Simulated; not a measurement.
# Si₃H₈O: a spread of methods and bases, part 2 of 2

Gaussian basis; the settings change from run to run.

**9. B3LYP5/x2c-TZVPPall**

This run has coordinates scaled by 1.05, the search for lower states set to light.

in.yaml reads:

```yaml
crystal:
  periodic: [false, false, false]
  atoms:
    - {symbol: O, position_ang: [-1.562395, 1.509799, -0.444740]}
    - {symbol: Si, position_ang: [-0.020946, 0.799415, -0.048766]}
    - {symbol: Si, position_ang: [-0.280066, -0.299178, 2.132395]}
    - {symbol: Si, position_ang: [0.730135, -0.813682, -1.756675]}
    - {symbol: H, position_ang: [-1.633437, 2.002039, -1.319676]}
    - {symbol: H, position_ang: [1.092769, 1.901734, 0.063388]}
    - {symbol: H, position_ang: [1.095887, -0.925056, 2.531892]}
    - {symbol: H, position_ang: [-1.340985, -1.441951, 2.047274]}
    - {symbol: H, position_ang: [-0.711979, 0.715958, 3.237793]}
    - {symbol: H, position_ang: [0.780513, -0.141782, -3.169647]}
    - {symbol: H, position_ang: [-0.233335, -2.041218, -1.835576]}
    - {symbol: H, position_ang: [2.164687, -1.324041, -1.401751]}
basis:
  gaussian: {orbitals: x2c-TZVPPall}
hamiltonian: {xc: {name: B3LYP5}}
scf: {lower_state_search: light}
```

The run is started by

```
dft run in.yaml --threads 4 --pin off --events-out ev --progress --plain --max-ram 10444MiB
```

The log of the run:

```text
Functional definition: B3LYP5
  name "B3LYP5"
  cite "Stephens, Devlin, Chabalowski & Frisch, J. Phys. Chem. 98, 11623 (1994) doi:10.1021/j100096a001"
  cite "Becke, Phys. Rev. A 38, 3098 (1988) doi:10.1103/PhysRevA.38.3098"
  cite "Lee, Yang & Parr, Phys. Rev. B 37, 785 (1988) doi:10.1103/PhysRevB.37.785"
  cite "Vosko, Wilk & Nusair, Can. J. Phys. 58, 1200 (1980) doi:10.1139/p80-159"
  parameter a0 = 0.2
  parameter ax = 0.72
  parameter ac = 0.81
  exchange = (1 - a0 - ax)*slater_x + ax*b88_x + a0*exact_x
  correlation = (1 - ac)*vwn5_c + ac*lyp_c
1529 factors; their error is unknown
mean field evaluation 1: about -25854.1487 eV, gradient 5.6e1 eV
mean field evaluation 2: about -25835.0736 eV, gradient 1.1e2 eV
mean field evaluation 4: about -25859.3268 eV, gradient 3.0e0 eV
mean field evaluation 8: about -25859.3539 eV, gradient 3.4e-2 eV
mean field evaluation 16: about -25859.3775 eV, gradient 2.7e-5 eV
mean field -25859.37752938 eV, -950.3145960892 hartree, gradient 2.7e-5 eV, S^2 0.000000; 0 other end points of the search recorded, 0 dependent functions left out
reference -25859.37785536 eV, -950.3146080687 hartree; 29, 29 occupied and 240, 240 virtual orbitals, 1529 factors
Total energy: -25859.37785536 eV, -950.3146080687 hartree
Relativity: scalar
```

Run time: 3.9 s. Hardware: 4 threads of Arm Neoverse V2, shared host; peak memory 0.59 GiB.

**10. PBE0-DH/pcseg-2**

Set apart from the defaults: multiplicity 3, high accuracy.

in.yaml reads:

```yaml
crystal:
  periodic: [false, false, false]
  atoms:
    - {symbol: O, position_ang: [-1.487995, 1.437904, -0.423562]}
    - {symbol: Si, position_ang: [-0.019949, 0.761348, -0.046444]}
    - {symbol: Si, position_ang: [-0.266729, -0.284932, 2.030853]}
    - {symbol: Si, position_ang: [0.695367, -0.774935, -1.673024]}
    - {symbol: H, position_ang: [-1.555654, 1.906704, -1.256834]}
    - {symbol: H, position_ang: [1.040733, 1.811175, 0.060369]}
    - {symbol: H, position_ang: [1.043702, -0.881006, 2.411326]}
    - {symbol: H, position_ang: [-1.277129, -1.373286, 1.949785]}
    - {symbol: H, position_ang: [-0.678075, 0.681865, 3.083612]}
    - {symbol: H, position_ang: [0.743346, -0.135031, -3.018712]}
    - {symbol: H, position_ang: [-0.222224, -1.944017, -1.748168]}
    - {symbol: H, position_ang: [2.061607, -1.260991, -1.335001]}
basis:
  gaussian: {orbitals: pcseg-2}
magnetization: {spin_polarized: true, initial_magnetization: 2}
hamiltonian: {xc: {name: PBE0-DH}}
accuracy: high
output: {forces: true}
```

Launched as before.

The log of the run:

```text
Functional definition: PBE0-DH
  name "PBE0-DH"
  cite "Brémond & Adamo, J. Chem. Phys. 135, 024106 (2011) doi:10.1063/1.3604569"
  cite "Perdew, Burke & Ernzerhof, Phys. Rev. Lett. 77, 3865 (1996) doi:10.1103/PhysRevLett.77.3865"
  parameter a = 1/2
  parameter c = 1/8
  exchange = (1 - a)*pbe_x + a*exact_x
  correlation = (1 - c)*pbe_c + c*(mp2_os + mp2_ss)
4453 factors; integrals over basis functions are off by at most 2.6e-8 eV
mean field evaluation 1: about -25786.8038 eV, gradient 3.3e1 eV
mean field evaluation 2: about -25786.9683 eV, gradient 3.4e1 eV
mean field evaluation 4: about -25790.8833 eV, gradient 5.7e0 eV
mean field evaluation 8: about -25791.1074 eV, gradient 5.7e-1 eV
mean field evaluation 16: about -25791.1300 eV, gradient 2.3e-2 eV
mean field evaluation 32: about -25791.1300 eV, gradient 3.1e-4 eV
mean field evaluation 64: about -25791.1149 eV, gradient 6.3e-1 eV
mean field -25791.13003637 eV, -947.8065469808 hartree, gradient 5.5e-8 eV, S^2 2.011674; 7 other end points of the search recorded, 0 dependent functions left out
16 core orbitals not correlated: weight in the atoms' cores, before any rotation towards them, 1.000 or more for the frozen orbitals, at most 0.000 for the correlated occupied ones
reference -25791.13003918 eV, -947.8065470840 hartree; 14, 12 occupied and 214, 216 virtual orbitals, 4453 factors
second order -20.85124823 eV of doubles, -0.00000000 eV of singles
the calculation of the forces begins
Total energy: -25793.73644521 eV, -947.9023307389 hartree
Atom 0 at    -1.487995     1.437904    -0.423562 Å, force     0.209809    -0.649206     0.198011 eV/Å
Atom 1 at    -0.019949     0.761348    -0.046444 Å, force    -0.261055     1.231559     0.419085 eV/Å
Atom 2 at    -0.266729    -0.284932     2.030853 Å, force    -0.221668    -0.680980     0.063268 eV/Å
Atom 3 at     0.695367    -0.774935    -1.673024 Å, force     0.023880    -0.813370    -0.409710 eV/Å
Atom 4 at    -1.555654     1.906704    -1.256834 Å, force     0.038972     0.342119    -0.077770 eV/Å
Atom 5 at     1.040733     1.811175     0.060369 Å, force    -0.041302    -0.210426    -0.357184 eV/Å
Atom 6 at     1.043702    -0.881006     2.411326 Å, force    -0.117425     0.143744     0.038832 eV/Å
Atom 7 at    -1.277129    -1.373286     1.949785 Å, force     0.124957     0.059834    -0.061288 eV/Å
Atom 8 at    -0.678075     0.681865     3.083612 Å, force     0.068989     0.113091    -0.023374 eV/Å
Atom 9 at     0.743346    -0.135031    -3.018712 Å, force     0.141130     0.091738    -0.000939 eV/Å
Atom 10 at    -0.222224    -1.944017    -1.748168 Å, force    -0.018880     0.245548     0.272317 eV/Å
Atom 11 at     2.061607    -1.260991    -1.335001 Å, force     0.052593     0.126348    -0.061248 eV/Å
Dipole moment:     0.168413    -0.097875    -0.206138 e Å
```

It took 2.1 min on 4 threads of Arm Neoverse V2, shared host; peak memory 2.2 GiB.

Largest force 1.327 eV/Å, dipole 1.36 D, ⟨S²⟩ 2.012.

**11. All runs side by side**

| level | charge | multiplicity | geometry | functions | energy (eV) | time |
| --- | --- | --- | --- | --- | --- | --- |
| wB97/6-31G* | 0 | 1 | relaxed | 88 | -25808.096 | 3.9 s |
| SVWN5/cc-pVTZ | 0 | 1 | relaxed | 244 | -25701.964 | 15 s |
| SPW92/6-31G* | 0 | 1 | relaxed | 88 | -25697.721 | 0.6 s |
| r2SCAN50/def2-TZVP | 0 | 1 | relaxed | 190 | -25808.397 | 4.8 s |
| MP2/ANO-RCC-VTZP | 0 | 3 | relaxed | 244 | -25816.074 | 25 s |
| wB97X/STO-3G | 0 | 1 | relaxed | 40 | -25506.894 | 2.4 s |
| rPW86-PBE/aug-pcseg-2 | 0 | 3 | scaled | 380 | -25881.913 | 2.2 min |
| B3LYP5/x2c-TZVPPall | 0 | 1 | scaled | 269 | -25859.378 | 3.9 s |
| PBE0-DH/pcseg-2 | 0 | 3 | relaxed | 244 | -25793.736 | 2.1 min |

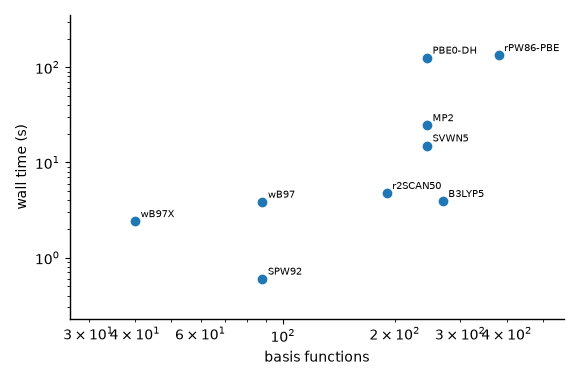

Wall time against the number of basis functions (shared host).

**12. What came out**

What follows sums up all 2 parts.

```
                                         quantity                           value
                                             runs                               9
                                         quickest             SPW92/6-31G*, 0.6 s
                                          slowest  rPW86-PBE/aug-pcseg-2, 2.2 min
spread of total energies, same state and geometry                        301.5 eV
                  dipole, same state and geometry                  1.00 to 1.31 D
```

In words: rPW86-PBE/aug-pcseg-2 took 223 times as long as SPW92/6-31G*. The jobs differ in tasks and options as well as level. Total energies at one charge and spin differ by 302 eV between levels, so only differences within one level mean anything. At the PBE0-D4/def2-TZVP geometry and in the same state, the sound runs without point charges leave forces up to 3.53 eV/Å (wB97X/STO-3G). At that geometry and state the dipole changes by 32 % between the lowest and highest value.
